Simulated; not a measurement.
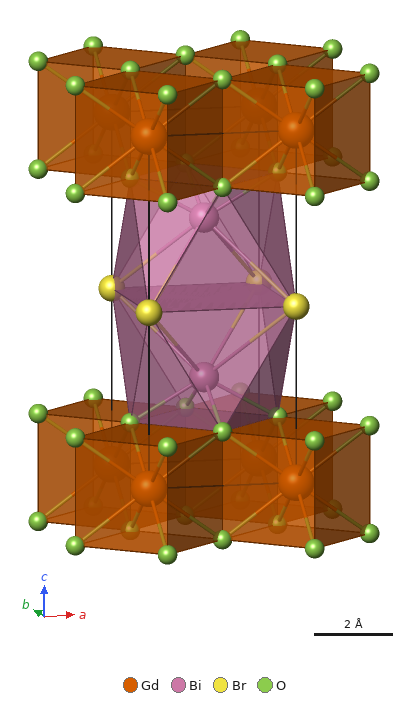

Fig. 1: The structure as given in the input (polyhedral view of the cell of the calculation, seen slightly off an axis; polyhedra are completed across the faces of the cell). An atom can appear more than once, as a periodic image.

**Run report: GdBi$_{2}$BrO$_{4}$, single-point calculation**

The run: single-point calculation of GdBi$_{2}$BrO$_{4}$ (P4/mmm, 8 atoms in the cell). Method and program: DFT PBE+U, scalar-relativistic, plane waves, PAW, Ueff = 6 eV on Gd f, spin-polarised.

The structure derives from an entry of the Crystallography Open Database. Figures and captions count atoms from 1; the log counts them from 0 in places.

Output:
```
Gd: projections on atomic orbitals take those of the free atom [Kr 4d10] 4f7 5s2 5p6 5d1 6s2, of charge +0.00 (hamiltonian.pseudopotentials.projection_atoms); the dataset's partial waves leave at most 2.5e-4 of an orbital's norm unspanned inside its sphere
Bi: projections on atomic orbitals take those of the free atom [Xe 4f14] 5d10 6s2 6p3, of charge +0.00 (hamiltonian.pseudopotentials.projection_atoms); the dataset's partial waves leave at most 4.7e-5 of an orbital's norm unspanned inside its sphere
Br: projections on atomic orbitals take those of the free atom [Ar 3d10] 4s2 4p5, of charge +0.00 (hamiltonian.pseudopotentials.projection_atoms); the dataset's partial waves leave at most 2.8e-6 of an orbital's norm unspanned inside its sphere
O: projections on atomic orbitals take those of the free atom [He] 2s2 2p4, of charge +0.00 (hamiltonian.pseudopotentials.projection_atoms); the dataset's partial waves leave at most 1.9e-8 of an orbital's norm unspanned inside its sphere
Engine: dft, aarch64-unknown-linux-gnu
Pseudopotentials: kind: paw
Pseudopotential: Gd, paw, valence charge 18, recommended cutoff 420 eV (normal), Gd.paw
Pseudopotential: Bi, paw, valence charge 15, recommended cutoff 420 eV (normal), Bi.paw
Pseudopotential: Br, paw, valence charge 7, recommended cutoff 420 eV (normal), Br.paw
Pseudopotential: O, paw, valence charge 6, recommended cutoff 420 eV (normal), O.paw
Functional definition: PBE
  parameter kappa = 0.804
  parameter beta = 0.06672455060314922
  exchange = pbe_x(kappa = kappa, mu = beta*pi^2/3)
  correlation = pbe_c(beta = beta)
Crystal: 8 atoms, lattice volume = 140.598 Å³
Basis set: ecut = 420 eV, 2751 PW (Γ), exchange–correlation on 54×54×128 points (8 copies of the dense FFT grid, shifted against one another)
Bands: 52, of which v1, the nominal top of the filled ones, is band 40 counted from 1 (39 counted from 0)
Symmetry: 16 space group operations
Space group: P4/mmm (ITA 123), of the structure as read, at distance tolerance 5.2e-5 Å
Magnetic group: BNS 123.339 (UNI 999), of the structure as read, at distance tolerance 5.2e-5 Å
k-points: 20 of 72
Non-local potential: Gd, projectors of the file, l = 0: 3, l = 1: 2, l = 2: 2, l = 3: 3
Non-local potential: Bi, projectors of the file, l = 0: 2, l = 1: 2, l = 2: 2, l = 3: 2
Non-local potential: Br, projectors of the file, l = 0: 2, l = 1: 2, l = 2: 2
Non-local potential: O, projectors of the file, l = 0: 2, l = 1: 2, l = 2: 1
PAW form: soft (Blöchl's): semilocal exchange-correlation on the pseudo side does not see the compensation charge
PAW one-centre angular grid: Gd, 590 points (default); XC on 64 Gauss nodes
PAW one-centre angular grid: Bi, 590 points (default); XC on 64 Gauss nodes
PAW one-centre angular grid: Br, 110 points (default); XC on 64 Gauss nodes
PAW one-centre angular grid: O, 110 points (default); XC on 64 Gauss nodes
Initial density: superposition of atomic densities (chi_scale 0.1, normalization cell, long waves kept (reshape's long-wave potential 0.19 eV rms))
Starting moments: Σ|m| = 7 μB on 1 of 8 sites
Initial wavefunctions: pseudopotential atomic-orbital guess
Functional: x = pbe(κ = 0.804, μ = 0.2195149727645171), c = pbe(β = 0.06672455060314922)
SCF iter   1: F=—  HF=-39182.344737 eV  |F-HF|=—  |Δ(HF+E_count)|=         —  Δρ=1.32e-1 (↑1.32e-1 ↓1.13e-1)  dr2=1.19e1  dr2_m=1.82e1  M=6.964 μB ∫|m|=7.007 μB  β_m=1.00  ethr=3.10e-3  ⟨swp⟩=6.3  Hψ=7738  notcnv=0  defer=2
preconditioner: auto → Resta (q_TF=auto, 2.478 Å⁻¹)  ε∞=4.2  [insulator: Δε(μ)=0.143 eV  Ē_g=15.394 eV  σ=0.100 eV  W_gap=0.55  n_scr=38 (ndim 8)  ℏωp=27.5 eV  f_vac=0.000  D(μ)=1.78/eV (n_scr^D=4)  ε∞_Penn≈4.2]
spin=Collinear: Resta preconditioning applied to the charge; magnetization (m = ρ↑ − ρ↓) channel mixes plain (no charge-response kernel on spin).
SCF iter   2: F=—  HF=-39178.771200 eV  |F-HF|=—  |Δ(HF+E_count)|=    3.57e0  Δρ=3.43e-2 (↑2.83e-2 ↓3.43e-2)  dr2=2.75e0  dr2_m=8.18e-1  M=7.000 μB ∫|m|=7.089 μB  β_m=1.00  ethr=3.10e-3  ⟨swp⟩=4.2  Hψ=4780  notcnv=0  defer=105
SCF iter   3: F=—  HF=-39179.928901 eV  |F-HF|=—  |Δ(HF+E_count)|=    1.16e0  Δρ=1.23e-2 (↑1.23e-2 ↓1.13e-2)  dr2=8.40e-1  dr2_m=8.20e-3  M=7.000 μB ∫|m|=7.074 μB  β_m=1.00  ethr=3.10e-3  ⟨swp⟩=2.4  Hψ=3144  notcnv=0  defer=62
SCF iter   4: F=—  HF=-39181.859112 eV  |F-HF|=—  |Δ(HF+E_count)|=    1.93e0  Δρ=4.92e-3 (↑4.92e-3 ↓4.61e-3)  dr2=1.09e-1  dr2_m=1.15e-3  M=7.000 μB ∫|m|=7.079 μB  β_m=1.00  ethr=1.06e-3  ⟨swp⟩=2.9  Hψ=4416  notcnv=0  defer=133
SCF iter   5: F=—  HF=-39182.821103 eV  |F-HF|=—  |Δ(HF+E_count)|=   9.62e-1  Δρ=2.53e-3 (↑2.53e-3 ↓2.03e-3)  dr2=3.58e-2  dr2_m=6.35e-4  M=7.000 μB ∫|m|=7.081 μB  β_m=0.30  ethr=1.39e-4  ⟨swp⟩=3.0  Hψ=4810  notcnv=0  defer=116
Mixer restart at iter 5: flushing history
spin-set hold released at iteration 5 (site moments contracting): the magnetisation degrees of freedom join the quasi-Newton model from the next iteration; the mixer history was flushed
SCF iter   6: F=—  HF=-39183.264671 eV  |F-HF|=—  |Δ(HF+E_count)|=   4.44e-1  Δρ=1.77e-3 (↑1.77e-3 ↓1.40e-3)  dr2=1.68e-2  dr2_m=8.40e-4  M=7.000 μB ∫|m|=7.081 μB  β_m=0.65  ethr=4.53e-5  ⟨swp⟩=2.2  Hψ=3632  notcnv=0  defer=114
SCF iter   7: F=—  HF=-39183.708207 eV  |F-HF|=—  |Δ(HF+E_count)|=   4.44e-1  Δρ=2.07e-3 (↑2.07e-3 ↓1.26e-3)  dr2=1.20e-2  dr2_m=1.04e-3  M=7.000 μB ∫|m|=7.082 μB  β_m=0.55  ethr=2.13e-5  ⟨swp⟩=2.6  Hψ=4760  notcnv=0  defer=147
SCF iter   8: F=—  HF=-39183.704260 eV  |F-HF|=—  |Δ(HF+E_count)|=   3.95e-3  Δρ=6.69e-4 (↑6.69e-4 ↓4.49e-4)  dr2=8.46e-4  dr2_m=2.68e-4  M=7.000 μB ∫|m|=7.082 μB  β_m=0.77  ethr=1.52e-5  ⟨swp⟩=2.4  Hψ=3916  notcnv=0  defer=145
SCF iter   9: F=—  HF=-39183.704929 eV  |F-HF|=—  |Δ(HF+E_count)|=   6.70e-4  Δρ=2.14e-4 (↑2.07e-4 ↓2.14e-4)  dr2=3.16e-4  dr2_m=1.39e-5  M=7.000 μB ∫|m|=7.083 μB  β_m=0.89  ethr=1.07e-6  ⟨swp⟩=2.0  Hψ=3213  notcnv=0  defer=144
SCF iter  10: F=—  HF=-39183.705198 eV  |F-HF|=—  |Δ(HF+E_count)|=   2.69e-4  Δρ=1.74e-4 (↑1.74e-4 ↓1.43e-4)  dr2=1.48e-4  dr2_m=1.63e-6  M=7.000 μB ∫|m|=7.084 μB  β_m=0.74  ethr=4.00e-7  ⟨swp⟩=2.0  Hψ=3412  notcnv=0  defer=144
SCF iter  11: F=—  HF=-39183.705187 eV  |F-HF|=—  |Δ(HF+E_count)|=   1.15e-5  Δρ=4.45e-5 (↑4.45e-5 ↓3.41e-5)  dr2=1.15e-5  dr2_m=6.20e-7  M=7.000 μB ∫|m|=7.084 μB  β_m=0.87  ethr=1.88e-7  ⟨swp⟩=2.0  Hψ=3508  notcnv=0  defer=144
SCF iter  12: F=—  HF=-39183.705209 eV  |F-HF|=—  |Δ(HF+E_count)|=   2.26e-5  Δρ=4.92e-6 (↑3.91e-6 ↓4.92e-6)  dr2=1.20e-7  dr2_m=5.31e-9  M=7.000 μB ∫|m|=7.084 μB  β_m=0.93  ethr=1.46e-8  ⟨swp⟩=2.3  Hψ=3406  notcnv=0  defer=146
iter 13 met the thresholds in force, and the SCF goes on: an eigenvalue changes by 0.07 meV, over its tolerance of 0.05 meV (output.eigenvalues, Limitations)
SCF iter  13: F=-39183.705209 eV  HF=-39183.705209 eV  |F-HF|=8.21e-9  |Δ(HF+E_count)|=   3.16e-7  Δρ=1.37e-6 (↑1.14e-6 ↓1.37e-6)  dr2=8.08e-9  dr2_m=5.12e-10  M=7.000 μB ∫|m|=7.084 μB  β_m=0.97  ethr=1.27e-10  ⟨swp⟩=14.0  Hψ=10806  notcnv=0
SCF iter  14: F=-39183.705209 eV  HF=-39183.705209 eV  |F-HF|=4.73e-10  |Δ(HF+E_count)|=   1.18e-8  Δρ=3.29e-7 (↑3.29e-7 ↓2.83e-7)  dr2=6.97e-10  dr2_m=4.30e-12  M=7.000 μB ∫|m|=7.084 μB  ethr=1.02e-11  ⟨swp⟩=1.1  Hψ=5764  notcnv=0
SCF 1 converged in 14 iterations: F = -39183.705209 eV  dr2 = 6.97e-10
  greatest PAW one-centre occupation: 0.999 electrons in one spin orbital (limit 2), on the Gd atom at site 0 (counted from 0), in its partial waves of l = 0
```

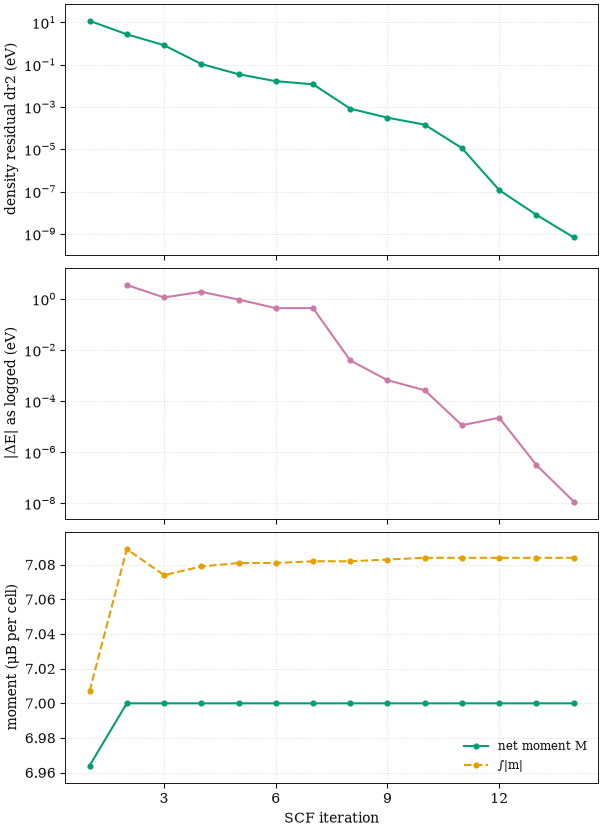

Fig. 2: Convergence of the self-consistent field: density residual dr2, size of the energy change and magnetic moment against the SCF iteration. The residual falls at every step. The net moment stays at 7.0 μB per cell.

```
SCF converged after 14 iterations
an eigenvalue changed by more than its tolerance at an iteration that met the thresholds in force, so the SCF went on 1 time: the last check found none over its tolerance
Magnetization: 7.0000 μB (43.0000 up, 36.0000 down)
Absolute magnetization: 7.0838 μB (∫|ρ↑−ρ↓|, with the PAW one-centre terms)
Spin contamination: 0.0069 ħ² per cell (⟨S²⟩ above its minimum at these occupations)
Per-site moments (μB) at R_I (Å): [(6.8875969487833215, 0.993600278639275), (0.0002939312503376601, 0.9269070691272718), (0.0002939312503375996, 0.926907069127272), (-0.00019379618043821337, 1.4279705936263691), (-0.00913945828831509, 0.9269070691272718), (-0.009139458288315043, 0.9269070691272718), (-0.009139458288314995, 0.926907069127272), (-0.009139458288314858, 0.926907069127272)]
Free energy (F): -39183.705209 eV
Harris-Foulkes:  -39183.705209 eV  (|F-HF|=4.73e-10)
Internal energy: -39183.705209 eV  (E = F + TS)
E sigma→0 (E₀):  -39183.705209 eV
Fermi energy:    9.904566 eV
--- Per-component energies (eV) ---
  E_band       = -206.496455
  E_kinetic    = 1843.653333
  E_local      = -8283.883471  (includes V_loc(G=0)·N_el)
  E_nonlocal   = 1677.853451
  E_hartree    = 3217.683659
  E_xc         = -1099.815518
  E_vxc        = -1026.962614  (∫ρ·V_xc dr)
  E_hubbard    = 0.150362  (on-site DFT+U / exact-exchange correction)
  E_vhub       = -20.835251  (the Hubbard potential's part of the band-sum identity)
  E_paw        = -30654.869502  (= ΣΔE_a)
  E_vpaw       = -831.698870  (= ΣTr[D̂ρ^β])
  E_aug_tail   = 0.008893  (compensation charges beyond the density's cutoff)
  E_ewald      = -5884.486416
  E_smearing   = -0.000000  (= −TS)
  E_closure    = -0.000000  (closes the sum)
  Σ components = -39183.705209   (vs F -39183.705209, Δ=0.00e0)
--- Forces (eV/Å), atoms counted from 1 ---
  atom   1  Gd    -0.00000000     0.00000000     0.00000000
  atom   2  Bi    -0.00000000     0.00000000    -0.03326689
  atom   3  Bi     0.00000000     0.00000000     0.03326689
  atom   4  Br    -0.00000000     0.00000000     0.00000000
  atom   5  O      0.00000000     0.00000000    -0.06141434
  atom   6  O     -0.00000000     0.00000000    -0.06141434
  atom   7  O      0.00000000     0.00000000     0.06141434
  atom   8  O     -0.00000000     0.00000000     0.06141434
  max |Σ_I F_I| component: 2.78e-17 eV/Å
--- Stress (GPa, compression-positive) ---
        2.909143       0.000000       0.000000
        0.000000       2.909143       0.000000
        0.000000       0.000000       2.633317
  P = ⅓ Tr σ = 2.8172 GPa (28.172 kbar)
--- Band table (eV; the first three rows and the last of 40) ---
  k-point 0 ↑: bands = ["-33.5181", "-12.9015", "-12.8984", "-12.7592", "-12.7499", "-12.7437", "-12.7437", "-12.7383", "-12.7383", "-12.6569", "-12.6567", "-11.4925", "-10.9027", "-10.9027", "-8.7205", "-7.6920", "-6.7032", "-6.4389", "-4.6696", "0.9083", "0.9484", "3.8312", "3.8312", "3.8459", "3.8459", "3.9109", "3.9166", "3.9331", "4.9561", "4.9561", "5.4205", "5.4205", "6.5288", "6.6958", "7.4989", "7.9461", "7.9461", "8.0233", "8.0233", "8.4618", "8.6517", "8.6517", "8.9152", "10.5249", "12.9434", "14.4899", "14.5712", "14.5712", "15.0879", "15.4567", "15.4567", "16.0226"]
  k-point 1 ↑: bands = ["-33.5181", "-12.9012", "-12.8987", "-12.7598", "-12.7492", "-12.7411", "-12.7411", "-12.7410", "-12.7410", "-12.6569", "-12.6567", "-11.4931", "-10.9027", "-10.9027", "-8.7108", "-7.7076", "-6.7033", "-6.4389", "-4.6557", "0.6619", "1.1968", "3.8313", "3.8313", "3.8472", "3.8472", "3.9109", "3.9166", "3.9330", "4.9153", "4.9153", "5.4781", "5.4781", "6.5315", "6.6872", "7.5770", "7.8458", "7.8458", "8.0993", "8.0993", "8.4539", "8.6482", "8.6482", "8.6881", "10.9411", "12.4118", "14.6195", "14.7079", "14.7079", "15.0879", "15.3142", "15.3142", "16.2429"]
  k-point 2 ↑: bands = ["-33.5155", "-12.8906", "-12.8839", "-12.7725", "-12.7708", "-12.7425", "-12.7409", "-12.7377", "-12.7328", "-12.6611", "-12.6605", "-11.4059", "-11.0935", "-10.8981", "-8.4553", "-7.6736", "-6.7020", "-6.5497", "-4.6033", "0.6874", "0.8320", "3.8358", "3.8383", "3.8538", "3.8645", "3.8672", "3.8896", "3.9103", "5.0304", "5.1389", "5.1753", "5.4748", "6.5713", "6.8050", "7.3711", "7.5616", "7.7243", "8.0633", "8.0726", "8.3431", "8.4538", "8.4939", "9.0073", "11.5321", "12.8910", "14.1262", "14.7179", "14.7620", "14.7870", "14.9209", "15.5848", "16.6712"]
  k-point 19 ↓: bands = ["-30.4266", "-12.8603", "-12.8603", "-12.8445", "-12.8445", "-12.7171", "-12.7077", "-12.6930", "-12.6895", "-12.6683", "-12.6682", "-9.7773", "-9.7773", "-8.7576", "-7.2763", "-7.2763", "-6.1564", "-6.1564", "-4.2203", "-1.0586", "-1.0226", "5.4782", "5.7449", "5.7449", "6.2756", "6.2756", "6.3697", "6.4037", "6.8575", "7.4648", "7.4648", "7.6290", "8.3979", "8.4618", "8.5172", "8.9175", "12.8048", "12.8048", "14.0573", "14.3522", "14.3677", "14.3677", "15.1008", "15.1533", "15.1533", "15.1836", "15.1836", "15.3301", "15.3882", "16.3415", "16.4568", "17.2882"]
Occupation matrices written to [file]
--- Löwdin populations: 8 sites ---
  site symbol       q [e]    m [muB]
     0     Gd     16.9425     7.0121
     1     Bi     13.6696     0.0020
     2     Bi     13.6696     0.0020
     3     Br      7.4401    -0.0005
     4      O      6.7494    -0.0052
     5      O      6.7494    -0.0052
     6      O      6.7494    -0.0052
     7      O      6.7494    -0.0052
  spilling = 0.003553 (of n_electrons = 79.000000)
--- Occupation matrices: 1 shell (run DFT+U table (all-electron-ortho-atomic); ε = 6.07e-5) ---
  Gd0 f_4F: site group D4h (4/mmm)
  Gd0 f_4F up     Tr n = 6.9974  λ = 0.999 1.000 1.000 1.000 1.000 1.000 1.000  [z(x2-y2) 1.00 (A2u 1.00) B2u(1.00) | 2× xz2 0.25 (T1u 0.98) Eu(1.00) | 4× z3 0.25 (T2u 0.74) Eu(0.50)]
  Gd0 f_4F dn     Tr n = 0.0480  λ = 0.003 0.004 0.004 0.006 0.006 0.006 0.019  [xyz 1.00 (T2u 1.00) B1u(1.00) | 2× x(x2-3y2) 0.29 (T2u 0.95) Eu(1.00) | z3 1.00 (T1u 1.00) A2u(1.00) | 2× xz2 0.29 (T1u 0.95) Eu(1.00) | z(x2-y2) 1.00 (A2u 1.00) B2u(1.00)]
  Tr n, λ and their labels are of the run-group-symmetrised matrices; stabiliser: 16 of 32 elements of G0×{1,Θ} (closed), max defect 2.7e-15 at τ = 1.3e-5
```

File populations.tsv:
```
# site	symbol	l	j	q_up	q_dn
# orbitals = lowdin
# n_electrons = 79.000000
# spilling = 0.003553
# projection_atom_Gd: [Kr 4d10] 4f7 5s2 5p6 5d1 6s2
# projection_atom_Bi: [Xe 4f14] 5d10 6s2 6p3
# projection_atom_Br: [Ar 3d10] 4s2 4p5
# projection_atom_O: [He] 2s2 2p4
0	Gd	0_5S	-	0.987657	0.989394
0	Gd	0_6S	-	0.193582	0.183798
0	Gd	1_5P	-	2.991754	2.989301
0	Gd	2_5D	-	0.806325	0.740043
0	Gd	3_4F	-	6.997955	0.062667
1	Bi	0_6S	-	0.936144	0.936164
1	Bi	1_6P	-	0.901977	0.899903
1	Bi	2_5D	-	4.997713	4.997716
2	Bi	0_6S	-	0.936144	0.936164
2	Bi	1_6P	-	0.901977	0.899903
2	Bi	2_5D	-	4.997713	4.997716
3	Br	0_4S	-	0.966540	0.966470
3	Br	1_4P	-	2.753288	2.753839
4	O	0_2S	-	0.882819	0.882167
4	O	1_2P	-	2.489267	2.495119
5	O	0_2S	-	0.882819	0.882167
5	O	1_2P	-	2.489267	2.495119
6	O	0_2S	-	0.882819	0.882167
6	O	1_2P	-	2.489267	2.495119
7	O	0_2S	-	0.882819	0.882167
7	O	1_2P	-	2.489267	2.495119
```

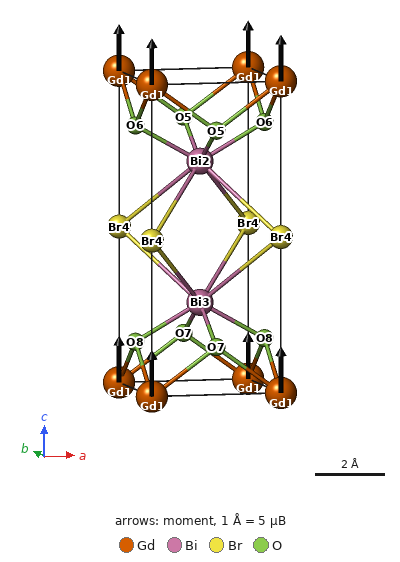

Fig. 3: Magnetic moments of the sites as black arrows (ball-and-stick view of the cell of the calculation, seen slightly off an axis; atoms are numbered from 1 in the order of the input); small moments hardly show. The run is collinear, so the axis drawn is arbitrary. Site moments: Gd1 (6.89 μB). They are counted near the atoms and needn't add up to the moment of the cell.

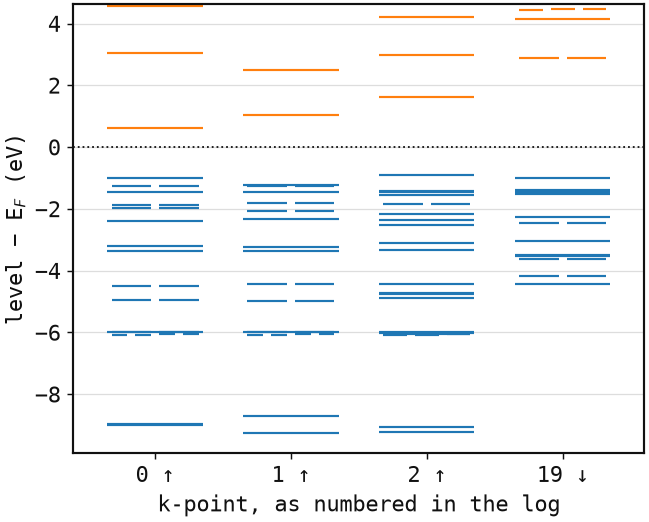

Fig. 4: Kohn–Sham levels near the Fermi level (dotted) at the few k-points that the log prints; levels within 0.02 eV of each other stand side by side. Among these points the highest filled and lowest empty levels are 1.52 eV apart; the gap on the full mesh, 1.24 eV, has an edge at a point that isn't printed.

The run was set up as follows.

Input file:
```yaml
crystal:
  lattice:
    - [3.90874289, 0.0, 0.0]
    - [0.0, 3.90874289, 0.0]
    - [0.0, 0.0, 9.20247183]
  atoms:
    - { symbol: Gd, position: [0.0, 0.0, 0.0], spin: 7.0 }
    - { symbol: Bi, position: [0.5, 0.5, 0.7265] }
    - { symbol: Bi, position: [0.5, 0.5, 0.2735] }
    - { symbol: Br, position: [0.0, 0.0, 0.5] }
    - { symbol: O, position: [0.5, 0.0, 0.847] }
    - { symbol: O, position: [0.0, 0.5, 0.847] }
    - { symbol: O, position: [0.5, 0.0, 0.153] }
    - { symbol: O, position: [0.0, 0.5, 0.153] }
basis:
  ecutwfc: 420
kpoints:
  mp_grid: { grid: [6, 6, 2] }
hamiltonian:
  xc: pbe
  hubbard: { sites: [{ species: Gd, l: f, u_eff: 6.0 }] }
scf:
  occupations: { method: gaussian, width: 0.1 }
  lower_state_search: "off"
output:
  forces: true
  stress: true
  eigenvalues: true
  populations: true
  hubbard: { sites: [{ species: Gd, l: f }] }
magnetization:
  spin_polarized: true
```

Launched with:
```bash
dft run input.yaml --threads 8 --pin off --max-ram 14336MiB --backend cpu --events-out ev --progress --plain --runs-dir out
```

Key numbers:

```csv
quantity,value
outcome,converged
space group (tolerance 0.01 Å),P4/mmm (123)
electrons treated,79
free energy,−39183.7052 eV
Fermi energy,9.905 eV
gap on the k-point mesh,1.24 eV
net moment of the cell,7.00 μB
integrated absolute moment,7.08 μB
pressure,2.82 GPa
largest force (length of the vector),0.061 eV/Å
hardware,"8 threads of Arm Neoverse V2, 24 GiB of memory available, shared host"
wall time,5.3 s (CPU time 38 s)
peak memory,0.94 GiB
```

The electronic state found may not be the lowest one. DFT+U on an f shell has many self-consistent states, and spin–orbit coupling is left out here.
